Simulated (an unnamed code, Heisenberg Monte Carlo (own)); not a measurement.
## From J_ij to an ordering temperature, by hand: GdOF

Given the computed couplings of GdOF, work out by hand what they imply, and check the program's own numbers.

Calculated with the unnamed code; PBEsol; plane-wave spin-polarised DFT, collinear, default PAW files, exchange couplings from one run's states.

In doubt: warnings of the run leave room for a lower electronic state (unnamed code), so energies may not be the lowest and differences between runs may mislead; couplings from runs with rigid moments are approximate, which bears on exchange couplings and what follows from them.

**1. The starting structure**

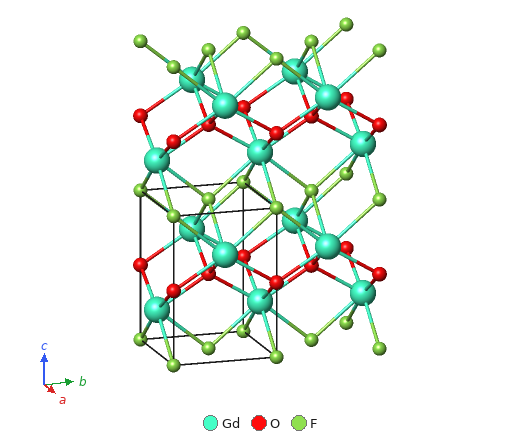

Start, viewed slightly off an axis; gadolinium teal, oxygen red, fluorine green. 1×2×2 cells are drawn. Some periodic images of atoms are drawn too.

**2. Given**

The input, input.yaml:

```yaml
crystal:
  lattice:
    - [3.894879845, 0.0, 0.0]
    - [0.0, 3.894879845, 0.0]
    - [0.0, 0.0, 5.55033824]
  atoms:
    - { symbol: Gd, position: [0.0, 0.5, 0.71340955], spin: 6.8 }
    - { symbol: Gd, position: [0.5, 0.0, 0.28659045], spin: -6.8 }
    - { symbol: O, position: [0.0, 0.0, 0.5] }
    - { symbol: O, position: [0.5, 0.5, 0.5] }
    - { symbol: F, position: [0.0, 0.0, 0.0] }
    - { symbol: F, position: [0.5, 0.5, 0.0] }
magnetization:
  spin_polarized: true
kpoints:
  mp_grid: { grid: [8, 8, 6] }
  band_path:
    path:
      - [0.0, 0.0, 0.0]
      - [0.0, 0.5, 0.0]
      - [0.5, 0.5, 0.0]
      - [0.0, 0.0, 0.0]
      - [0.0, 0.0, 0.5]
      - [0.0, 0.5, 0.5]
      - [0.5, 0.5, 0.5]
    npoints: 11
hamiltonian:
  xc: pbesol
scf:
  occupations: { method: fermi_dirac, width: 0.1 }
  lower_state_search: "off"
output:
  write_bands: true
  eigenstates:
    nscf_kmesh: { grid: [10, 10, 8] }
    top_band: c93
    exchange_couplings: { magnetic: [{ species: Gd }] }
checkpoint:
  read: ground.run
```

Run with:

```sh
$ dft run input.yaml --threads 4 --pin off --max-ram 8192MiB --backend cpu --events-out ev --progress --plain --runs-dir out
```

Numbers of over 12 decimals in the logs are rounded to 6 here.

The log of the run:

```text
[...]
k-point 0 ↑: bands = [... 27 lower, 8.6302, 9.0196, 9.5880, 9.5880, 13.2769, 13.3118, 13.3925, 13.3925, ... 11 higher]
  k-point 1 ↑: bands = [... 27 lower, 8.5080, 8.8662, 9.6165, 9.6165, 13.2731, 13.3171, 13.3909, 13.3909, ... 11 higher]
  k-point 2 ↑: bands = [... 27 lower, 8.3314, 8.5861, 9.6717, 9.6717, 13.2656, 13.3234, 13.3874, 13.3874, ... 11 higher]
  k-point 59 ↓: bands = [... 27 lower, 9.1548, 9.2430, 9.2430, 9.8277, 13.1584, 13.3016, 13.3016, 13.3614, ... 11 higher]
[key lines of the parts left out:]
SCF converged after 2 iterations
Magnetization: 0.0000 μB (31.0000 up, 31.0000 down)
Free energy (F): -21190.948715 eV
Fermi energy:    11.411208 eV
```

Wall time 17 min (4 threads of Intel Xeon Platinum 8259CL at 2.50GHz (Skylake/Cascade Lake), shared host); peak memory 4.4 GiB; 68 min of CPU time.

This run about the antiferromagnetic state, at constrained moments, gave the couplings below. The convention is E = −Σ J_ij e_i·e_j over ordered pairs of unit vectors, so every pair counts twice and J > 0 favours parallel moments. The Gd atoms that carry the moments see the same couplings, so one of them stands for all; s is +1 for neighbours whose moment is parallel in this state and −1 for opposed ones.

```csv
distance (Å),neighbours z,s,J (meV)
3.63,4,-1,-0.824
3.89,4,+1,-0.156
4.21,4,-1,-0.0288
```

Shells beyond 4.21 Å are left out: from this cut on the running sum stays, over the next shells, within 2.5 % of the sum out to 11.8 Å, so closeness to the program's value is partly built in; the exercise shows the formula.

**3. Mean-field temperature**

Replace the neighbours of one spin by their thermal mean, ⟨e_j⟩ = s_j m ẑ. Since each pair enters the energy twice, the spin feels E = −h e_z with h = 2 J₀ m and J₀ = Σ z s J. A classical unit vector in this field has m = L(h/k_BT), and the Langevin function starts as L(x) ≈ x/3. A solution with m ≠ 0 first appears where 2 J₀/(3 k_BT) = 1.

| distance (Å) | z × s × J | term (meV) | running J₀ (meV) | 2 J₀/3k_B (K) |
| --- | --- | --- | --- | --- |
| 3.63 | 4 × (-1) × (-0.824) | 3.30 | 3.30 | 25.5 |
| 3.89 | 4 × (+1) × (-0.156) | -0.624 | 2.67 | 20.7 |
| 4.21 | 4 × (-1) × (-0.0288) | 0.115 | 2.79 | 21.6 |

With k_B = 0.08617 meV/K: T = 2 × 2.787 / (3 × 0.08617) = 21.6 K. The program, summing all shells, gives 21.7 K.

**4. Energies of other orders**

The energy of a collinear order is −Σ z s J a spin, with the signs s of that order. Summed by program over every pair out to 11.8 Å, against the free energies of self-consistent runs at a smearing of 0.1 eV (meV a magnetic atom, above «antiferro +−»; q in fractions of the reciprocal vectors of the smallest cell):

| typed order | from the couplings | self-consistent | largest moment (μB) |
| --- | --- | --- | --- |
| antiferro q=(0,0,1/2) +−−+ | 0.255 | 0.113 | 6.79 |
| antiferro q=(1/2,1/2,1/2) +−+− | 2.21 | 1.85 | 6.79 |
| antiferro q=(0,1/2,0) +−+− | 2.77 | 2.57 | 6.79 |
| antiferro q=(0,0,1/2) +−+− | 6.68 | 6.66 | 6.79 |
| ferro ++ | 6.90 | 6.77 | 6.79 |

**5. Summary of results**

```json
{
 "J₀ from the table": "2.79 meV",
 "mean-field temperature by hand": "21.6 K",
 "mean-field temperature of the program": "21.7 K"
}
```

What this shows: The table gives J₀ = 2.79 meV and a mean-field temperature of 21.6 K, 0.74 % from the program's value. Summed by distance, the neighbours at 3.63 Å support the order most, with 3.30 meV. The negative terms, 1 of 3, work against the order and lower J₀ by 0.624 meV together. The couplings miss the energies of the other orders by up to 126 %; leaving out the last 1 Å of pairs moves the sums by under 0.01 meV. Fluctuations lower the estimate: 10.1 K by Tyablikov, 11.2 K by Monte Carlo (own code), smoothed heat-capacity peak and 12.1 K by its susceptibility peak, against 21.7 K in mean field.

What this leaves open: In sibling runs with other settings (the kind of rotation; 1 of 1 at rigid moments) this order has 19.8 K in mean field. This exercise is set only for crystals whose listed pairs give the program's mean-field value within 4 %, so that agreement is no test of the method. Temperatures are for classical spins of fixed length. Couplings of f moments are uncertain: rigid ones can be several times the constrained ones, and both can miss. The cell is a computed entry of a database, at its computed volume; whether it is the phase that this substance takes at low temperature was not checked, so the results belong to this structure alone. The program's own search for lower states was off in the run that this rests on. Without a U the 4f levels lie too near the Fermi level, which distorts moments, couplings and any orbital moment. The 4f shell is half filled, so it carries no orbital moment to first order.

[Logs and program files are shortened in this print: banners, set-up blocks, solver, clock and traceback lines can be left out without a mark of their own.]

[Logs are printed without paths, hosts, clocks, repeated set-up lines and the standing remarks that a program may print on its own settings, such as how far it seeks lower states.]

[Hosts, paths, dates, database ids (printed as entryN), source tags and the programs' standing remarks are cut or masked in the printed files.]

[Where a cell is said to come from a database of computed structures, the database is the Materials Project.]
